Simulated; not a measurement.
# AlBH₂ (triplet): wB97M-V, B2PLYP over vertical spin and charge gaps, def2-QZVPP

How well do these functionals follow the top wave-function level for AlBH₂ (triplet) over vertical spin and charge gaps?

Method: def2-QZVPP, all electrons in the functionals, frozen cores in the correlation of double hybrids and RPA; program: unnamed code, Gaussian basis.

To be run: wB97M-V, B2PLYP, at charge 0, triplet; charge 0, singlet; charge 0, quintet; charge 1, doublet; charge 1, quartet.

2 further runs of the same task are left out: 2 set aside as unsound or not needed.

## 1. The system

The geometry is a PBE0/def2-TZVP stationary point (not a proven minimum).

4 atoms, charge 0, spin multiplicity 3.

Atoms are counted from 1 here; the program's logs count them from 0.

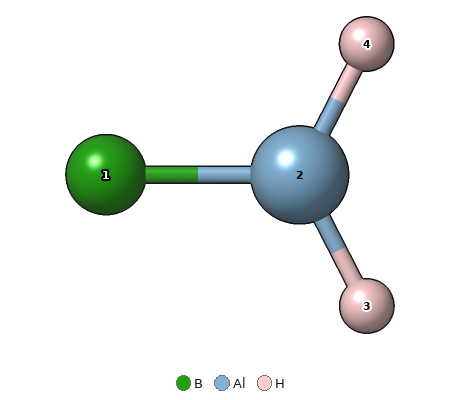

The structure; boron green, aluminium light blue, hydrogen pink; atoms are numbered from 1 in the order of the file.

No dispersion term is added; wB97M-V holds VV10 nonlocal correlation.

The geometry shown and the zero of energy belong to the point charge 0, triplet. The yardstick, UCCSD(T), and other wave-function levels (R restricted, U unrestricted, valence and pair active spaces) come from earlier runs.

## 2. wB97M-V, charge 0, triplet

in.yaml reads:

```yaml
crystal:
  periodic: [false, false, false]
  atoms:
    - {symbol: B, position_ang: [0.000000, 0.000000, 1.551119]}
    - {symbol: Al, position_ang: [0.000000, 0.000000, -0.528209]}
    - {symbol: H, position_ang: [0.000000, -1.411327, -1.248716]}
    - {symbol: H, position_ang: [0.000000, 1.411327, -1.248716]}
basis:
  gaussian: {orbitals: "def2-QZVPP.json"}
magnetization: {spin_polarized: true, initial_magnetization: 2}
hamiltonian: {xc: {name: wB97M-V}}
output: {orbitals: {seedname: orbitals}}
```

Started as:

```console
dft run in.yaml --threads 1 --pin off --events-out ev --progress --plain --max-ram 2393MiB
```

Output:

```text
Functional definition: wB97M-V
  name "wB97M-V"
  cite "Mardirossian & Head-Gordon, J. Chem. Phys. 144, 214110 (2016) doi:10.1063/1.4952647"
  cite "Becke, J. Chem. Phys. 107, 8554 (1997) doi:10.1063/1.475007"
  cite "Vydrov & Van Voorhis, J. Chem. Phys. 133, 244103 (2010) doi:10.1063/1.3521275"
  # Of w^i u^j: cxij and so on, Table III.
  parameter omega = 0.3/bohr
  parameter cx = 0.15
  parameter cx01 = 1.007
  parameter cx10 = 0.259
  parameter css00 = 0.443
  parameter css04 = -1.437
  parameter css10 = -4.535
  parameter css20 = -3.390
  parameter css43 = 4.278
  parameter cos00 = 1.000
  parameter cos10 = 1.358
  parameter cos20 = 2.924
  parameter cos21 = -8.812
  parameter cos60 = -1.390
  parameter cos61 = 9.142
  parameter b = 6.0
  parameter c = 0.01
  gx(w, u) = 1 - cx + cx01*u + cx10*w
  gss(w, u) = css00 + css04*u^4 + css10*w + css20*w^2 + css43*w^4*u^3
  gos(w, u) = cos00 + cos10*w + (cos20 + cos21*u)*w^2 + (cos60 + cos61*u)*w^6
  exchange = spin_sum(e_x_unif_sr(omega)*gx(b97_w, b97_u_x)) + cx*exact_x_sr(omega) + exact_x_lr(omega)
  correlation = spin_sum(e_c_pw_mod_same_spin*gss(b97_w, b97_u_same))
      + integral(e_c_pw_mod_opposite_spin*gos(b97_w_opposite, b97_u_opposite)) + vv10(b, c)
683 factors; their error is unknown
204 factors; integrals over basis functions are off by at most 3.6e-5 eV
mean field evaluation 1: about -7299.4895 eV, gradient 6.8e0 eV
mean field evaluation 2: about -7300.0280 eV, gradient 2.2e0 eV
mean field evaluation 4: about -7300.1547 eV, gradient 5.0e-1 eV
mean field evaluation 8: about -7300.1675 eV, gradient 1.1e-1 eV
mean field evaluation 16: about -7300.1678 eV, gradient 7.3e-5 eV
mean field -7300.16778714 eV, -268.2762179458 hartree, gradient 1.1e-5 eV, S^2 2.001519; 2 other end points of the search recorded, 0 dependent functions left out
reference -7300.16784364 eV, -268.2762200224 hartree; 11, 9 occupied and 176, 178 virtual orbitals, 683 factors
Total energy: -7300.16784364 eV, -268.2762200224 hartree
```

It took 34 s on 1 thread of Arm Neoverse V2, shared host; peak memory 0.56 GiB.

From the report: ⟨S²⟩ of the determinant 2.002 (pure triplet: 2.00).

## 3. wB97M-V, charge 0, singlet

Changes to in.yaml since step 2:

```diff
@@ -9,3 +9,3 @@
   gaussian: {orbitals: "def2-QZVPP.json"}
-magnetization: {spin_polarized: true, initial_magnetization: 2}
+magnetization: {spin_polarized: true, initial_magnetization: 0}
 hamiltonian: {xc: {name: wB97M-V}}
```

Same command.

Output:

```text
Functional definition: wB97M-V
  name "wB97M-V"
  cite "Mardirossian & Head-Gordon, J. Chem. Phys. 144, 214110 (2016) doi:10.1063/1.4952647"
  cite "Becke, J. Chem. Phys. 107, 8554 (1997) doi:10.1063/1.475007"
  cite "Vydrov & Van Voorhis, J. Chem. Phys. 133, 244103 (2010) doi:10.1063/1.3521275"
  # Of w^i u^j: cxij and so on, Table III.
  parameter omega = 0.3/bohr
  parameter cx = 0.15
  parameter cx01 = 1.007
  parameter cx10 = 0.259
  parameter css00 = 0.443
  parameter css04 = -1.437
  parameter css10 = -4.535
  parameter css20 = -3.390
  parameter css43 = 4.278
  parameter cos00 = 1.000
  parameter cos10 = 1.358
  parameter cos20 = 2.924
  parameter cos21 = -8.812
  parameter cos60 = -1.390
  parameter cos61 = 9.142
  parameter b = 6.0
  parameter c = 0.01
  gx(w, u) = 1 - cx + cx01*u + cx10*w
  gss(w, u) = css00 + css04*u^4 + css10*w + css20*w^2 + css43*w^4*u^3
  gos(w, u) = cos00 + cos10*w + (cos20 + cos21*u)*w^2 + (cos60 + cos61*u)*w^6
  exchange = spin_sum(e_x_unif_sr(omega)*gx(b97_w, b97_u_x)) + cx*exact_x_sr(omega) + exact_x_lr(omega)
  correlation = spin_sum(e_c_pw_mod_same_spin*gss(b97_w, b97_u_same))
      + integral(e_c_pw_mod_opposite_spin*gos(b97_w_opposite, b97_u_opposite)) + vv10(b, c)
683 factors; their error is unknown
204 factors; integrals over basis functions are off by at most 3.6e-5 eV
mean field evaluation 1: about -7299.2399 eV, gradient 7.3e0 eV
mean field evaluation 2: about -7299.7049 eV, gradient 1.5e0 eV
mean field evaluation 4: about -7299.7493 eV, gradient 1.6e-1 eV
mean field evaluation 8: about -7299.7508 eV, gradient 1.6e-2 eV
mean field evaluation 16: about -7299.8007 eV, gradient 5.6e-1 eV
mean field evaluation 32: about -7299.9063 eV, gradient 7.9e-6 eV
mean field -7299.90628550 eV, -268.2666079380 hartree, gradient 3.5e-6 eV, S^2 0.733886; 8 other end points of the search recorded, 0 dependent functions left out
reference -7299.90634195 eV, -268.2666100125 hartree; 10, 10 occupied and 177, 177 virtual orbitals, 683 factors
Total energy: -7299.90634195 eV, -268.2666100125 hartree
```

Wall time 68 s (1 thread of Arm Neoverse V2, shared host); peak memory 0.59 GiB.

From the report: ⟨S²⟩ of the determinant 0.734 (pure singlet: 0.00). The determinant is far from a pure spin state, so its energy mixes those of several spin states (harmless only where they are near-degenerate, as at dissociation).

From charge 0, triplet: +25.2 kJ/mol.

## 4. wB97M-V, charge 0, quintet

Changes to in.yaml since step 3:

```diff
@@ -9,3 +9,3 @@
   gaussian: {orbitals: "def2-QZVPP.json"}
-magnetization: {spin_polarized: true, initial_magnetization: 0}
+magnetization: {spin_polarized: true, initial_magnetization: 4}
 hamiltonian: {xc: {name: wB97M-V}}
```

Launched as before.

Output:

```text
Functional definition: wB97M-V
  name "wB97M-V"
  cite "Mardirossian & Head-Gordon, J. Chem. Phys. 144, 214110 (2016) doi:10.1063/1.4952647"
  cite "Becke, J. Chem. Phys. 107, 8554 (1997) doi:10.1063/1.475007"
  cite "Vydrov & Van Voorhis, J. Chem. Phys. 133, 244103 (2010) doi:10.1063/1.3521275"
  # Of w^i u^j: cxij and so on, Table III.
  parameter omega = 0.3/bohr
  parameter cx = 0.15
  parameter cx01 = 1.007
  parameter cx10 = 0.259
  parameter css00 = 0.443
  parameter css04 = -1.437
  parameter css10 = -4.535
  parameter css20 = -3.390
  parameter css43 = 4.278
  parameter cos00 = 1.000
  parameter cos10 = 1.358
  parameter cos20 = 2.924
  parameter cos21 = -8.812
  parameter cos60 = -1.390
  parameter cos61 = 9.142
  parameter b = 6.0
  parameter c = 0.01
  gx(w, u) = 1 - cx + cx01*u + cx10*w
  gss(w, u) = css00 + css04*u^4 + css10*w + css20*w^2 + css43*w^4*u^3
  gos(w, u) = cos00 + cos10*w + (cos20 + cos21*u)*w^2 + (cos60 + cos61*u)*w^6
  exchange = spin_sum(e_x_unif_sr(omega)*gx(b97_w, b97_u_x)) + cx*exact_x_sr(omega) + exact_x_lr(omega)
  correlation = spin_sum(e_c_pw_mod_same_spin*gss(b97_w, b97_u_same))
      + integral(e_c_pw_mod_opposite_spin*gos(b97_w_opposite, b97_u_opposite)) + vv10(b, c)
683 factors; their error is unknown
204 factors; integrals over basis functions are off by at most 3.6e-5 eV
mean field evaluation 1: about -7293.1366 eV, gradient 1.5e1 eV
mean field evaluation 2: about -7294.3900 eV, gradient 9.9e0 eV
mean field evaluation 4: about -7295.2718 eV, gradient 7.2e-1 eV
mean field evaluation 8: about -7295.2948 eV, gradient 6.0e-2 eV
mean field evaluation 16: about -7295.2963 eV, gradient 2.6e-4 eV
mean field evaluation 32: about -7296.0806 eV, gradient 1.2e-4 eV
mean field -7296.08064922 eV, -268.1260183976 hartree, gradient 4.1e-6 eV, S^2 6.002738; 3 other end points of the search recorded, 0 dependent functions left out
reference -7296.08070370 eV, -268.1260203999 hartree; 12, 8 occupied and 175, 179 virtual orbitals, 683 factors
Total energy: -7296.08070370 eV, -268.1260203999 hartree
```

It took 54 s on 1 thread of Arm Neoverse V2, shared host; peak memory 0.56 GiB.

From the report: ⟨S²⟩ of the determinant 6.003 (pure quintet: 6.00).

From charge 0, triplet: +394.3 kJ/mol.

## 5. wB97M-V, charge 1, doublet

Changes to in.yaml since step 4:

```diff
@@ -9,3 +9,4 @@
   gaussian: {orbitals: "def2-QZVPP.json"}
-magnetization: {spin_polarized: true, initial_magnetization: 4}
+total_charge: 1
+magnetization: {spin_polarized: true, initial_magnetization: 1}
 hamiltonian: {xc: {name: wB97M-V}}
```

Same command.

Output:

```text
Functional definition: wB97M-V
  name "wB97M-V"
  cite "Mardirossian & Head-Gordon, J. Chem. Phys. 144, 214110 (2016) doi:10.1063/1.4952647"
  cite "Becke, J. Chem. Phys. 107, 8554 (1997) doi:10.1063/1.475007"
  cite "Vydrov & Van Voorhis, J. Chem. Phys. 133, 244103 (2010) doi:10.1063/1.3521275"
  # Of w^i u^j: cxij and so on, Table III.
  parameter omega = 0.3/bohr
  parameter cx = 0.15
  parameter cx01 = 1.007
  parameter cx10 = 0.259
  parameter css00 = 0.443
  parameter css04 = -1.437
  parameter css10 = -4.535
  parameter css20 = -3.390
  parameter css43 = 4.278
  parameter cos00 = 1.000
  parameter cos10 = 1.358
  parameter cos20 = 2.924
  parameter cos21 = -8.812
  parameter cos60 = -1.390
  parameter cos61 = 9.142
  parameter b = 6.0
  parameter c = 0.01
  gx(w, u) = 1 - cx + cx01*u + cx10*w
  gss(w, u) = css00 + css04*u^4 + css10*w + css20*w^2 + css43*w^4*u^3
  gos(w, u) = cos00 + cos10*w + (cos20 + cos21*u)*w^2 + (cos60 + cos61*u)*w^6
  exchange = spin_sum(e_x_unif_sr(omega)*gx(b97_w, b97_u_x)) + cx*exact_x_sr(omega) + exact_x_lr(omega)
  correlation = spin_sum(e_c_pw_mod_same_spin*gss(b97_w, b97_u_same))
      + integral(e_c_pw_mod_opposite_spin*gos(b97_w_opposite, b97_u_opposite)) + vv10(b, c)
683 factors; their error is unknown
204 factors; integrals over basis functions are off by at most 3.6e-5 eV
mean field evaluation 1: about -7291.2466 eV, gradient 8.5e0 eV
mean field evaluation 2: about -7291.9110 eV, gradient 2.5e0 eV
mean field evaluation 4: about -7291.9967 eV, gradient 3.7e-1 eV
mean field evaluation 8: about -7292.0019 eV, gradient 1.0e-1 eV
mean field evaluation 16: about -7292.0021 eV, gradient 6.3e-5 eV
mean field -7292.00205909 eV, -267.9761329751 hartree, gradient 8.1e-6 eV, S^2 0.751470; 2 other end points of the search recorded, 0 dependent functions left out
reference -7292.00211591 eV, -267.9761350630 hartree; 10, 9 occupied and 177, 178 virtual orbitals, 683 factors
Total energy: -7292.00211591 eV, -267.9761350630 hartree
```

Wall time 33 s (1 thread of Arm Neoverse V2, shared host); peak memory 0.55 GiB.

From the report: ⟨S²⟩ of the determinant 0.751 (pure doublet: 0.75).

From charge 0, triplet: +787.9 kJ/mol.

## 6. wB97M-V, charge 1, quartet

Changes to in.yaml since step 5:

```diff
@@ -10,3 +10,3 @@
 total_charge: 1
-magnetization: {spin_polarized: true, initial_magnetization: 1}
+magnetization: {spin_polarized: true, initial_magnetization: 3}
 hamiltonian: {xc: {name: wB97M-V}}
```

Launched as before.

Output:

```text
Functional definition: wB97M-V
  name "wB97M-V"
  cite "Mardirossian & Head-Gordon, J. Chem. Phys. 144, 214110 (2016) doi:10.1063/1.4952647"
  cite "Becke, J. Chem. Phys. 107, 8554 (1997) doi:10.1063/1.475007"
  cite "Vydrov & Van Voorhis, J. Chem. Phys. 133, 244103 (2010) doi:10.1063/1.3521275"
  # Of w^i u^j: cxij and so on, Table III.
  parameter omega = 0.3/bohr
  parameter cx = 0.15
  parameter cx01 = 1.007
  parameter cx10 = 0.259
  parameter css00 = 0.443
  parameter css04 = -1.437
  parameter css10 = -4.535
  parameter css20 = -3.390
  parameter css43 = 4.278
  parameter cos00 = 1.000
  parameter cos10 = 1.358
  parameter cos20 = 2.924
  parameter cos21 = -8.812
  parameter cos60 = -1.390
  parameter cos61 = 9.142
  parameter b = 6.0
  parameter c = 0.01
  gx(w, u) = 1 - cx + cx01*u + cx10*w
  gss(w, u) = css00 + css04*u^4 + css10*w + css20*w^2 + css43*w^4*u^3
  gos(w, u) = cos00 + cos10*w + (cos20 + cos21*u)*w^2 + (cos60 + cos61*u)*w^6
  exchange = spin_sum(e_x_unif_sr(omega)*gx(b97_w, b97_u_x)) + cx*exact_x_sr(omega) + exact_x_lr(omega)
  correlation = spin_sum(e_c_pw_mod_same_spin*gss(b97_w, b97_u_same))
      + integral(e_c_pw_mod_opposite_spin*gos(b97_w_opposite, b97_u_opposite)) + vv10(b, c)
683 factors; their error is unknown
204 factors; integrals over basis functions are off by at most 3.6e-5 eV
mean field evaluation 1: about -7287.8267 eV, gradient 1.1e1 eV
mean field evaluation 2: about -7288.6692 eV, gradient 4.0e0 eV
mean field evaluation 4: about -7288.8302 eV, gradient 4.8e-1 eV
mean field evaluation 8: about -7288.8376 eV, gradient 1.0e-1 eV
mean field evaluation 16: about -7288.8378 eV, gradient 3.9e-4 eV
mean field -7288.83781195 eV, -267.8598490373 hartree, gradient 1.0e-5 eV, S^2 3.771113; 2 other end points of the search recorded, 0 dependent functions left out
reference -7288.83786606 eV, -267.8598510260 hartree; 11, 8 occupied and 176, 179 virtual orbitals, 683 factors
Total energy: -7288.83786606 eV, -267.8598510260 hartree
```

Wall time 37 s (1 thread of Arm Neoverse V2, shared host); peak memory 0.55 GiB.

From the report: ⟨S²⟩ of the determinant 3.771 (pure quartet: 3.75).

From charge 0, triplet: +1093.2 kJ/mol.

(Part 1 of 2 ends here.)
